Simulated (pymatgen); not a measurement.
# MnNiP: X-ray and neutron lines compared

MnNiP (space group Pnma, No. 62), a = 6.011 Å, b = 3.608 Å and c = 6.755 Å (computed by DFT). The two patterns below are simulations from the same structure, for Mo Kα radiation (0.7107 Å) and neutrons of 1.909 Å (without magnetic scattering). The axis d doesn’t depend on the wavelength, so lines of the same planes stand at the same place.

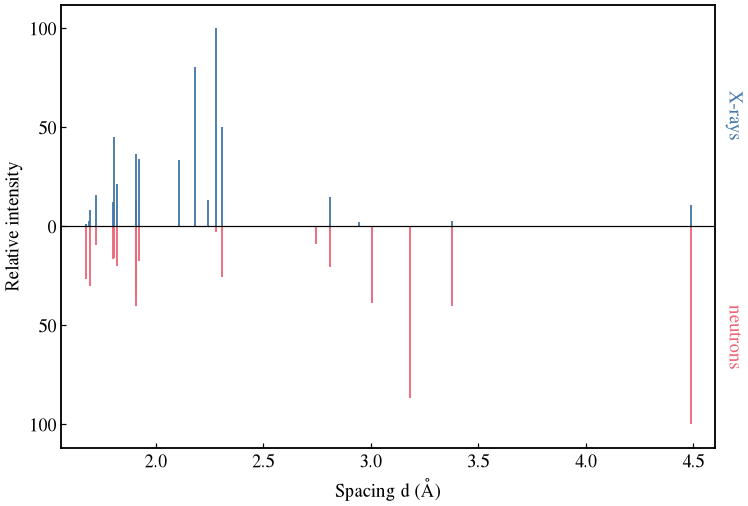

In the range that both cover, (112) (d = 2.281 Å) is the strongest line with X-rays and (101) (d = 4.491 Å) with neutrons. (101) goes from 11 % with X-rays to 100 % with neutrons. (112) goes from 100 % with X-rays to 3 % with neutrons. X-rays scatter from electrons, so Ni with 28 of them outweighs P with 15, and the atoms' scattering falls off towards small d. Neutrons scatter from nuclei, without such a fall-off, and with scattering lengths that have nothing to do with the number of electrons: 10.3 fm for Ni, −3.7 fm for Mn and 5.1 fm for P. The negative sign of Mn means a phase opposite to that of the other nuclei. The X-ray pattern was computed with B factors of 1.3 to 1.6 Å², the neutron pattern with B factors of 1.4 to 1.9 Å². Both patterns are scaled to their strongest line in the range shown; lines under about 1 % are missing. Whether MnNiP takes this structure at room conditions isn't tested here.

What the underlying runs cost (pymatgen, MnNiP), all on 1 thread of Arm Neoverse V1, shared host:

| run | wall time |
| --- | --- |
| X-ray powder pattern | 1.4 s |
| neutron powder pattern | 1.4 s |
